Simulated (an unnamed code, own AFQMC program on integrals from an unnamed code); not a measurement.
# AlSi₂H₆O₂ (doublet): quantum Monte Carlo beside coupled cluster as a fragment species, def2-SVP

Aim: compute AlSi₂H₆O₂ (doublet) with auxiliary-field quantum Monte Carlo on the same integrals as coupled cluster, and set the energies side by side.

Method: def2-SVP, frozen cores; program: unnamed code, Gaussian basis, and an in-house AFQMC program on its integrals; all values are calculated.

To be run: PBE (unrestricted); CCSD(T) on UHF; r2SCAN (unrestricted); PBE0 (unrestricted); B3LYP (unrestricted); CCSD(T) on UHF; wB97M-V (unrestricted); B2PLYP (unrestricted); MP2 on UHF; PBE (unrestricted); r2SCAN (unrestricted); PBE0 (unrestricted); B3LYP (unrestricted); wB97M-V (unrestricted); B2PLYP (unrestricted); Phaseless AFQMC, CISD trial on UHF.

20 further runs of the same task are left out: 5 that didn't finish, 15 set aside as unsound or not needed.

**1. What is computed**

The geometry is a PBE0/def2-SVP stationary point (not a proven minimum).

11 atoms, charge 0, spin multiplicity 2.

Atoms are counted from 1 here; the program's logs count them from 0.

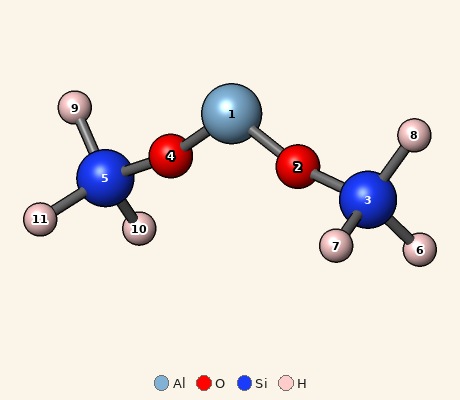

The structure; aluminium light blue, oxygen red, silicon blue, hydrogen pink; atoms are numbered from 1 in the order of the file.

**2. PBE (unrestricted)**

in.yaml

```yaml
crystal:
  periodic: [false, false, false]
  atoms:
    - {symbol: Al, position_ang: [0.314379, -0.588482, -0.919968]}
    - {symbol: O, position_ang: [1.265689, -0.748610, 0.477964]}
    - {symbol: Si, position_ang: [2.443491, -1.006182, 1.603796]}
    - {symbol: O, position_ang: [-1.322084, -0.148958, -0.804046]}
    - {symbol: Si, position_ang: [-2.908972, 0.233335, -1.042054]}
    - {symbol: H, position_ang: [1.929861, -1.893976, 2.690041]}
    - {symbol: H, position_ang: [2.873166, 0.292970, 2.204188]}
    - {symbol: H, position_ang: [3.636862, -1.659046, 0.981785]}
    - {symbol: H, position_ang: [-3.326038, -0.085871, -2.442546]}
    - {symbol: H, position_ang: [-3.770907, -0.544139, -0.101573]}
    - {symbol: H, position_ang: [-3.127447, 1.692160, -0.803088]}
basis:
  gaussian: {orbitals: def2-SVP}
magnetization: {spin_polarized: true, initial_magnetization: 1}
hamiltonian: {xc: {name: PBE}}
output: {orbitals: {seedname: orbitals}}
```

Command:

```console
> dft run in.yaml --threads 1 --pin off --events-out ev --progress --plain --max-ram 8192MiB --backend cpu
```

What it wrote:

```text
Functional definition: PBE
  name "PBE"
  cite "Perdew, Burke & Ernzerhof, Phys. Rev. Lett. 77, 3865 (1996) doi:10.1103/PhysRevLett.77.3865"
  parent pbe
  parameter kappa = 0.804
  parameter beta = 0.06672455060314922
  exchange = pbe_x(kappa = kappa, mu = beta*pi^2/3)
  correlation = pbe_c(beta = beta)
1219 factors; their error is unknown
mean field evaluation 1: about -26507.3760 eV, gradient 5.9e1 eV
mean field evaluation 2: about -26403.9468 eV, gradient 1.5e2 eV
mean field evaluation 4: about -26520.5083 eV, gradient 3.3e0 eV
mean field evaluation 8: about -26520.5929 eV, gradient 1.5e-1 eV
mean field evaluation 16: about -26520.5064 eV, gradient 3.3e-5 eV
mean field -26520.50642325 eV, -974.6106348094 hartree, gradient 3.3e-5 eV, S^2 0.751746; 0 other end points of the search recorded, 0 dependent functions left out
reference -26520.50647158 eV, -974.6106365857 hartree; 32, 31 occupied and 80, 81 virtual orbitals, 1219 factors
Total energy: -26520.50647158 eV, -974.6106365857 hartree
```

It took 3.9 s on 1 thread of AMD EPYC 7R13 (Zen 3), shared host; peak memory 3.5 GiB.

From the report: ⟨S²⟩ of the determinant 0.752 (pure doublet: 0.75).

**3. CCSD(T) on UHF**

Edit in.yaml of step 2 so:

```diff
@@ -17,3 +17,2 @@
 magnetization: {spin_polarized: true, initial_magnetization: 1}
-hamiltonian: {xc: {name: PBE}}
-output: {orbitals: {seedname: orbitals}}
+correlation: {method: ccsd_t, electrons: outside_noble_gas, hamiltonian_folder: ham}
```

Command:

```console
> dft run in.yaml --threads 1 --pin off --events-out ev --progress --plain --max-ram 24576MiB --backend cuda --devices 0, --max-vram 18GiB
```

What it wrote:

```text
Functional definition: HF
  name "HF"
  cite "Fock, Z. Phys. 61, 126 (1930) doi:10.1007/BF01340294"
  parent pbe
  exchange = exact_x
  correlation = 0
1048 factors; integrals over basis functions are off by at most 1.2e-3 eV
mean field evaluation 1: about -26465.2627 eV, gradient 3.5e1 eV
mean field evaluation 2: about -26465.2684 eV, gradient 3.5e1 eV
mean field evaluation 4: about -26470.9890 eV, gradient 2.8e0 eV
mean field evaluation 8: about -26471.1099 eV, gradient 1.4e-3 eV
mean field evaluation 16: about -26471.1007 eV, gradient 2.4e-1 eV
mean field evaluation 32: about -26462.8315 eV, gradient 5.9e0 eV
mean field -26471.10985505 eV, -972.7953444106 hartree, gradient 8.5e-7 eV, S^2 0.751903; 0 other end points of the search recorded, 0 dependent functions left out
17 core orbitals not correlated: weight in the atoms' cores, before any rotation towards them, 1.000 or more for the frozen orbitals, at most 0.000 for the correlated occupied ones
reference -26471.10985505 eV, -972.7953444106 hartree; 15, 14 occupied and 80, 81 virtual orbitals, 1048 factors
second order -16.45567831 eV of doubles, -0.00000000 eV of singles
cycle   1  -17.11890647 eV  change   -6.6e-1 eV  update   1.1e-1
cycle   2  -17.65012360 eV  change   -5.3e-1 eV  update   3.4e-2
cycle   3  -17.80963130 eV  change   -1.6e-1 eV  update   2.0e-2
cycle   4  -17.80392818 eV  change    5.7e-3 eV  update   5.2e-3
cycle   5  -17.80200107 eV  change    1.9e-3 eV  update   2.3e-3
cycle   6  -17.80216853 eV  change   -1.7e-4 eV  update   8.3e-4
cycle   7  -17.80202046 eV  change    1.5e-4 eV  update   3.8e-4
cycle   8  -17.80212939 eV  change   -1.1e-4 eV  update   1.4e-4
cycle   9  -17.80218405 eV  change   -5.5e-5 eV  update   5.4e-5
cycle  10  -17.80216140 eV  change    2.3e-5 eV  update   2.0e-5
perturbative correction -0.39013050 eV, -0.0143370315 hartree
Total energy: -26489.30214696 eV, -973.4638988069 hartree
```

Wall time 13 s (1 × NVIDIA H100 80GB HBM3 with 1 thread of AMD EPYC 7R13 (Zen 3), shared host); peak host memory 3.5 GiB.

From the report: ⟨S²⟩ of the determinant 0.752 (pure doublet: 0.75); correlation -18.1923 eV; T1 0.015; largest double amplitude 0.02.

This run also writes the integrals to the folder ham.

**4. r2SCAN (unrestricted)**

Edit in.yaml of step 3 so:

```diff
@@ -17,2 +17,2 @@
 magnetization: {spin_polarized: true, initial_magnetization: 1}
-correlation: {method: ccsd_t, electrons: outside_noble_gas, hamiltonian_folder: ham}
+hamiltonian: {xc: {name: r2SCAN}}
```

Command:

```console
> dft run in.yaml --threads 1 --pin off --events-out ev --progress --plain --max-ram 8192MiB --backend cpu
```

What it wrote:

```text
Functional definition: r2SCAN
  name "r2SCAN"
  cite "Furness, Kaplan, Ning, Perdew & Sun, J. Phys. Chem. Lett. 11, 8208 (2020) doi:10.1021/acs.jpclett.0c02405"
  cite "Furness, Kaplan, Ning, Perdew & Sun, J. Phys. Chem. Lett. 11, 9248 (2020) doi:10.1021/acs.jpclett.0c03077"
  parent r2scan
  parameter k0 = 0.174
  parameter k1 = 0.065
  parameter a1 = 4.9479
  exchange = r2scan_x(k0 = k0, k1 = k1, a1 = a1)
  correlation = r2scan_c
1219 factors; their error is unknown
mean field evaluation 1: about -26522.1783 eV, gradient 5.5e1 eV
mean field evaluation 2: about -26455.3827 eV, gradient 1.3e2 eV
mean field evaluation 4: about -26533.2336 eV, gradient 2.0e0 eV
mean field evaluation 8: about -26533.2630 eV, gradient 1.6e-1 eV
mean field evaluation 16: about -26533.1758 eV, gradient 2.6e-4 eV
mean field -26533.17581547 eV, -975.0762263859 hartree, gradient 6.9e-5 eV, S^2 0.752596; 0 other end points of the search recorded, 0 dependent functions left out
reference -26533.17583239 eV, -975.0762270079 hartree; 32, 31 occupied and 80, 81 virtual orbitals, 1219 factors
Total energy: -26533.17583239 eV, -975.0762270079 hartree
```

Wall time 11 s (1 thread of AMD EPYC 7R13 (Zen 3), shared host); peak memory 3.5 GiB.

From the report: ⟨S²⟩ of the determinant 0.753 (pure doublet: 0.75).

**5. PBE0 (unrestricted)**

Edit in.yaml of step 4 so:

```diff
@@ -17,2 +17,3 @@
 magnetization: {spin_polarized: true, initial_magnetization: 1}
-hamiltonian: {xc: {name: r2SCAN}}
+hamiltonian: {xc: {name: PBE0}}
+output: {orbitals: {seedname: orbitals}}
```

The command is unchanged.

What it wrote:

```text
Functional definition: PBE0
  name "PBE0"
  cite "Adamo & Barone, J. Chem. Phys. 110, 6158 (1999) doi:10.1063/1.478522"
  cite "Perdew, Burke & Ernzerhof, Phys. Rev. Lett. 77, 3865 (1996) doi:10.1103/PhysRevLett.77.3865"
  parent pbe
  parameter a = 0.25
  parameter kappa = 0.804
  parameter beta = 0.06672455060314922
  exchange = (1 - a)*pbe_x(kappa = kappa, mu = beta*pi^2/3) + a*exact_x
  correlation = pbe_c(beta = beta)
1048 factors; integrals over basis functions are off by at most 1.2e-3 eV
mean field evaluation 1: about -26513.4935 eV, gradient 5.1e1 eV
mean field evaluation 2: about -26482.5161 eV, gradient 1.0e2 eV
mean field evaluation 4: about -26522.8672 eV, gradient 7.8e-1 eV
mean field evaluation 8: about -26522.9364 eV, gradient 7.5e-2 eV
mean field evaluation 16: about -26522.9364 eV, gradient 1.5e-4 eV
mean field -26522.93644657 eV, -974.6999365196 hartree, gradient 1.2e-5 eV, S^2 0.751521; 0 other end points of the search recorded, 0 dependent functions left out
reference -26522.93648327 eV, -974.6999378681 hartree; 32, 31 occupied and 80, 81 virtual orbitals, 1048 factors
Total energy: -26522.93648327 eV, -974.6999378681 hartree
```

It took 6.5 s on 1 thread of AMD EPYC 7R13 (Zen 3), shared host; peak memory 3.5 GiB.

From the report: ⟨S²⟩ of the determinant 0.752 (pure doublet: 0.75).

**6. B3LYP (unrestricted)**

Edit in.yaml of step 5 so:

```diff
@@ -17,3 +17,2 @@
 magnetization: {spin_polarized: true, initial_magnetization: 1}
-hamiltonian: {xc: {name: PBE0}}
-output: {orbitals: {seedname: orbitals}}
+hamiltonian: {xc: {name: B3LYP}}
```

The command is unchanged.

What it wrote:

```text
Functional definition: B3LYP
  name "B3LYP"
  cite "Stephens, Devlin, Chabalowski & Frisch, J. Phys. Chem. 98, 11623 (1994) doi:10.1021/j100096a001"
  cite "Becke, Phys. Rev. A 38, 3098 (1988) doi:10.1103/PhysRevA.38.3098"
  cite "Lee, Yang & Parr, Phys. Rev. B 37, 785 (1988) doi:10.1103/PhysRevB.37.785"
  cite "Vosko, Wilk & Nusair, Can. J. Phys. 58, 1200 (1980) doi:10.1139/p80-159"
  parameter a0 = 0.2
  parameter ax = 0.72
  parameter ac = 0.81
  exchange = (1 - a0 - ax)*slater_x + ax*b88_x + a0*exact_x
  correlation = (1 - ac)*vwn_rpa_c + ac*lyp_c
1048 factors; integrals over basis functions are off by at most 1.2e-3 eV
mean field evaluation 1: about -26528.0331 eV, gradient 5.5e1 eV
mean field evaluation 2: about -26479.9664 eV, gradient 1.2e2 eV
mean field evaluation 4: about -26539.0650 eV, gradient 1.2e0 eV
mean field evaluation 8: about -26539.1249 eV, gradient 7.9e-2 eV
mean field evaluation 16: about -26539.1250 eV, gradient 4.0e-5 eV
mean field -26539.12496098 eV, -975.2948534510 hartree, gradient 4.0e-5 eV, S^2 0.751158; 0 other end points of the search recorded, 0 dependent functions left out
reference -26539.12528953 eV, -975.2948655249 hartree; 32, 31 occupied and 80, 81 virtual orbitals, 1048 factors
Total energy: -26539.12528953 eV, -975.2948655249 hartree
```

Run time: 6 s. Hardware: 1 thread of AMD EPYC 7R13 (Zen 3), shared host; peak memory 3.5 GiB.

From the report: ⟨S²⟩ of the determinant 0.751 (pure doublet: 0.75).

**7. CCSD(T) on UHF**

Edit in.yaml of step 6 so:

```diff
@@ -15,4 +15,4 @@
 basis:
-  gaussian: {orbitals: def2-SVP}
+  gaussian: {orbitals: def2-TZVPP}
 magnetization: {spin_polarized: true, initial_magnetization: 1}
-hamiltonian: {xc: {name: B3LYP}}
+correlation: {method: ccsd_t, electrons: outside_noble_gas}
```

Command:

```console
> dft run in.yaml --threads 1 --pin off --events-out ev --progress --plain --max-ram 24576MiB --backend cuda --devices 0, --max-vram 18GiB
```

What it wrote:

```text
Functional definition: HF
  name "HF"
  cite "Fock, Z. Phys. 61, 126 (1930) doi:10.1007/BF01340294"
  parent pbe
  exchange = exact_x
  correlation = 0
1592 factors; integrals over basis functions are off by at most 1.1e-3 eV
mean field evaluation 1: about -26477.6448 eV, gradient 4.0e1 eV
mean field evaluation 2: about -26477.6521 eV, gradient 4.0e1 eV
mean field evaluation 4: about -26484.3954 eV, gradient 3.3e0 eV
mean field evaluation 8: about -26484.5683 eV, gradient 1.2e-1 eV
mean field evaluation 16: about -26484.5429 eV, gradient 8.1e-1 eV
mean field evaluation 32: about -26469.0302 eV, gradient 4.0e1 eV
mean field evaluation 64: about -26474.5129 eV, gradient 3.0e0 eV
mean field -26484.56855991 eV, -973.2899426914 hartree, gradient 4.4e-6 eV, S^2 0.751880; 1 other end points of the search recorded, 0 dependent functions left out
17 core orbitals not correlated: weight in the atoms' cores, before any rotation towards them, 1.000 or more for the frozen orbitals, at most 0.000 for the correlated occupied ones
reference -26484.56855991 eV, -973.2899426914 hartree; 15, 14 occupied and 240, 241 virtual orbitals, 1592 factors
second order -21.00157240 eV of doubles, -0.00000000 eV of singles
cycle   1  -21.43721924 eV  change   -4.4e-1 eV  update   1.1e-1
cycle   2  -22.03425728 eV  change   -6.0e-1 eV  update   3.6e-2
cycle   3  -22.20141508 eV  change   -1.7e-1 eV  update   2.0e-2
cycle   4  -22.18882473 eV  change    1.3e-2 eV  update   5.4e-3
cycle   5  -22.18715291 eV  change    1.7e-3 eV  update   2.7e-3
cycle   6  -22.18776893 eV  change   -6.2e-4 eV  update   8.8e-4
cycle   7  -22.18745376 eV  change    3.2e-4 eV  update   4.2e-4
cycle   8  -22.18758412 eV  change   -1.3e-4 eV  update   1.5e-4
cycle   9  -22.18765225 eV  change   -6.8e-5 eV  update   5.9e-5
cycle  10  -22.18761968 eV  change    3.3e-5 eV  update   2.4e-5
perturbative correction -0.76193918 eV, -0.0280007484 hartree
Total energy: -26507.51811877 eV, -974.1333234236 hartree
```

Wall time 32 s (1 × NVIDIA H100 80GB HBM3 with 1 thread of AMD EPYC 7R13 (Zen 3), shared host); peak host memory 3.5 GiB.

From the report: ⟨S²⟩ of the determinant 0.752 (pure doublet: 0.75); correlation -22.9496 eV; T1 0.014; largest double amplitude 0.01.

**8. wB97M-V (unrestricted)**

Edit in.yaml of step 7 so:

```diff
@@ -15,4 +15,5 @@
 basis:
-  gaussian: {orbitals: def2-TZVPP}
+  gaussian: {orbitals: def2-SVP}
 magnetization: {spin_polarized: true, initial_magnetization: 1}
-correlation: {method: ccsd_t, electrons: outside_noble_gas}
+hamiltonian: {xc: {name: wB97M-V}}
+output: {orbitals: {seedname: orbitals}}
```

Command:

```console
> dft run in.yaml --threads 1 --pin off --events-out ev --progress --plain --max-ram 8192MiB --backend cpu
```

What it wrote:

```text
Functional definition: wB97M-V
  name "wB97M-V"
  cite "Mardirossian & Head-Gordon, J. Chem. Phys. 144, 214110 (2016) doi:10.1063/1.4952647"
  cite "Becke, J. Chem. Phys. 107, 8554 (1997) doi:10.1063/1.475007"
  cite "Vydrov & Van Voorhis, J. Chem. Phys. 133, 244103 (2010) doi:10.1063/1.3521275"
  # Of w^i u^j: cxij and so on, Table III.
  parameter omega = 0.3/bohr
  parameter cx = 0.15
  parameter cx01 = 1.007
  parameter cx10 = 0.259
  parameter css00 = 0.443
  parameter css04 = -1.437
  parameter css10 = -4.535
  parameter css20 = -3.390
  parameter css43 = 4.278
  parameter cos00 = 1.000
  parameter cos10 = 1.358
  parameter cos20 = 2.924
  parameter cos21 = -8.812
  parameter cos60 = -1.390
  parameter cos61 = 9.142
  parameter b = 6.0
  parameter c = 0.01
  gx(w, u) = 1 - cx + cx01*u + cx10*w
  gss(w, u) = css00 + css04*u^4 + css10*w + css20*w^2 + css43*w^4*u^3
  gos(w, u) = cos00 + cos10*w + (cos20 + cos21*u)*w^2 + (cos60 + cos61*u)*w^6
  exchange = spin_sum(e_x_unif_sr(omega)*gx(b97_w, b97_u_x)) + cx*exact_x_sr(omega) + exact_x_lr(omega)
  correlation = spin_sum(e_c_pw_mod_same_spin*gss(b97_w, b97_u_same))
      + integral(e_c_pw_mod_opposite_spin*gos(b97_w_opposite, b97_u_opposite)) + vv10(b, c)
1048 factors; integrals over basis functions are off by at most 1.2e-3 eV
371 factors; integrals over basis functions are off by at most 7.8e-6 eV
mean field evaluation 1: about -26526.0576 eV, gradient 4.6e1 eV
mean field evaluation 2: about -26520.9456 eV, gradient 6.1e1 eV
mean field evaluation 4: about -26534.0642 eV, gradient 5.0e-1 eV
mean field evaluation 8: about -26534.1157 eV, gradient 5.7e-2 eV
mean field evaluation 16: about -26534.1157 eV, gradient 1.9e-4 eV
mean field -26534.11574816 eV, -975.1107682752 hartree, gradient 4.2e-5 eV, S^2 0.750767; 0 other end points of the search recorded, 0 dependent functions left out
reference -26534.11580420 eV, -975.1107703347 hartree; 32, 31 occupied and 80, 81 virtual orbitals, 1048 factors
Total energy: -26534.11580420 eV, -975.1107703347 hartree
```

Wall time 25 s (1 thread of AMD EPYC 7R13 (Zen 3), shared host); peak memory 3.5 GiB.

From the report: ⟨S²⟩ of the determinant 0.751 (pure doublet: 0.75).

**9. B2PLYP (unrestricted)**

Edit in.yaml of step 8 so:

```diff
@@ -17,3 +17,3 @@
 magnetization: {spin_polarized: true, initial_magnetization: 1}
-hamiltonian: {xc: {name: wB97M-V}}
-output: {orbitals: {seedname: orbitals}}
+hamiltonian: {xc: {name: B2PLYP}}
+correlation: {electrons: outside_noble_gas}
```

Same command.

What it wrote:

```text
Functional definition: B2PLYP
  name "B2PLYP"
  cite "Grimme, J. Chem. Phys. 124, 034108 (2006) doi:10.1063/1.2148954"
  cite "Becke, Phys. Rev. A 38, 3098 (1988) doi:10.1103/PhysRevA.38.3098"
  cite "Lee, Yang & Parr, Phys. Rev. B 37, 785 (1988) doi:10.1103/PhysRevB.37.785"
  parameter a = 0.53
  parameter c = 0.27
  exchange = (1 - a)*b88_x + a*exact_x
  correlation = (1 - c)*lyp_c + c*(mp2_os + mp2_ss)
1048 factors; integrals over basis functions are off by at most 1.2e-3 eV
mean field evaluation 1: about -26510.5618 eV, gradient 4.5e1 eV
mean field evaluation 2: about -26510.5631 eV, gradient 4.5e1 eV
mean field evaluation 4: about -26518.0529 eV, gradient 2.4e0 eV
mean field evaluation 8: about -26518.1021 eV, gradient 1.2e-1 eV
mean field evaluation 16: about -26518.1024 eV, gradient 1.8e-4 eV
mean field -26518.10241638 eV, -974.5222891867 hartree, gradient 1.5e-6 eV, S^2 0.751501; 0 other end points of the search recorded, 0 dependent functions left out
17 core orbitals not correlated: weight in the atoms' cores, before any rotation towards them, 1.000 or more for the frozen orbitals, at most 0.000 for the correlated occupied ones
reference -26518.10262877 eV, -974.5222969919 hartree; 15, 14 occupied and 80, 81 virtual orbitals, 1048 factors
second order -20.28092292 eV of doubles, -0.00000000 eV of singles
Total energy: -26523.57847796 eV, -974.7235307379 hartree
```

Run time: 8 s. Hardware: 1 thread of AMD EPYC 7R13 (Zen 3), shared host; peak memory 3.5 GiB.

From the report: ⟨S²⟩ of the determinant 0.752 (pure doublet: 0.75).

**10. MP2 on UHF**

Edit in.yaml of step 9 so:

```diff
@@ -15,5 +15,4 @@
 basis:
-  gaussian: {orbitals: def2-SVP}
+  gaussian: {orbitals: "def2-QZVPP.json"}
 magnetization: {spin_polarized: true, initial_magnetization: 1}
-hamiltonian: {xc: {name: B2PLYP}}
-correlation: {electrons: outside_noble_gas}
+correlation: {method: mp2, electrons: outside_noble_gas}
```

Command:

```console
> dft run in.yaml --threads 1 --pin off --events-out ev --progress --plain --max-ram 24576MiB --backend cuda --devices 0, --max-vram 18GiB
```

What it wrote:

```text
Functional definition: HF
  name "HF"
  cite "Fock, Z. Phys. 61, 126 (1930) doi:10.1007/BF01340294"
  parent pbe
  exchange = exact_x
  correlation = 0
2994 factors; integrals over basis functions are off by at most 7.0e-4 eV
mean field evaluation 1: about -26478.0529 eV, gradient 4.2e1 eV
mean field evaluation 2: about -26478.0558 eV, gradient 4.2e1 eV
mean field evaluation 4: about -26485.3150 eV, gradient 3.4e0 eV
mean field evaluation 8: about -26485.5012 eV, gradient 1.3e-1 eV
mean field evaluation 16: about -26478.0499 eV, gradient 4.2e1 eV
mean field -26485.50154904 eV, -973.3242294095 hartree, gradient 4.5e-6 eV, S^2 0.751892; 0 other end points of the search recorded, 0 dependent functions left out
17 core orbitals not correlated: weight in the atoms' cores, before any rotation towards them, 1.000 or more for the frozen orbitals, at most 0.000 for the correlated occupied ones
reference -26485.50154904 eV, -973.3242294095 hartree; 15, 14 occupied and 472, 473 virtual orbitals, 2994 factors
second order -22.66939173 eV of doubles, -0.00000000 eV of singles
Total energy: -26508.17094077 eV, -974.1573141898 hartree
```

Run time: 15 s. Hardware: 1 × NVIDIA H100 80GB HBM3 with 1 thread of AMD EPYC 7R13 (Zen 3), shared host; peak host memory 3.5 GiB.

From the report: ⟨S²⟩ of the determinant 0.752 (pure doublet: 0.75).

**11. PBE (unrestricted)**

Edit in.yaml of step 10 so:

```diff
@@ -15,4 +15,5 @@
 basis:
-  gaussian: {orbitals: "def2-QZVPP.json"}
+  gaussian: {orbitals: def2-TZVP}
 magnetization: {spin_polarized: true, initial_magnetization: 1}
-correlation: {method: mp2, electrons: outside_noble_gas}
+hamiltonian: {xc: {name: PBE}}
+output: {orbitals: {seedname: orbitals}}
```

The command is unchanged.

What it wrote:

```text
Functional definition: PBE
  name "PBE"
  cite "Perdew, Burke & Ernzerhof, Phys. Rev. Lett. 77, 3865 (1996) doi:10.1103/PhysRevLett.77.3865"
  parent pbe
  parameter kappa = 0.804
  parameter beta = 0.06672455060314922
  exchange = pbe_x(kappa = kappa, mu = beta*pi^2/3)
  correlation = pbe_c(beta = beta)
1329 factors; their error is unknown
mean field evaluation 1: about -26517.8981 eV, gradient 6.8e1 eV
mean field evaluation 2: about -26384.5208 eV, gradient 1.7e2 eV
mean field evaluation 4: about -26533.7304 eV, gradient 4.8e0 eV
mean field evaluation 8: about -26533.8793 eV, gradient 2.5e-1 eV
mean field evaluation 16: about -26533.8642 eV, gradient 6.0e-5 eV
mean field -26533.86418865 eV, -975.1015236338 hartree, gradient 1.3e-5 eV, S^2 0.751681; 0 other end points of the search recorded, 0 dependent functions left out
reference -26533.86424398 eV, -975.1015256672 hartree; 32, 31 occupied and 177, 178 virtual orbitals, 1329 factors
Total energy: -26533.86424398 eV, -975.1015256672 hartree
```

Run time: 7.5 s. Hardware: 1 × NVIDIA H100 80GB HBM3 with 1 thread of AMD EPYC 7R13 (Zen 3), shared host; peak host memory 3.5 GiB.

From the report: ⟨S²⟩ of the determinant 0.752 (pure doublet: 0.75).

(Continued in part 2 of 2.)
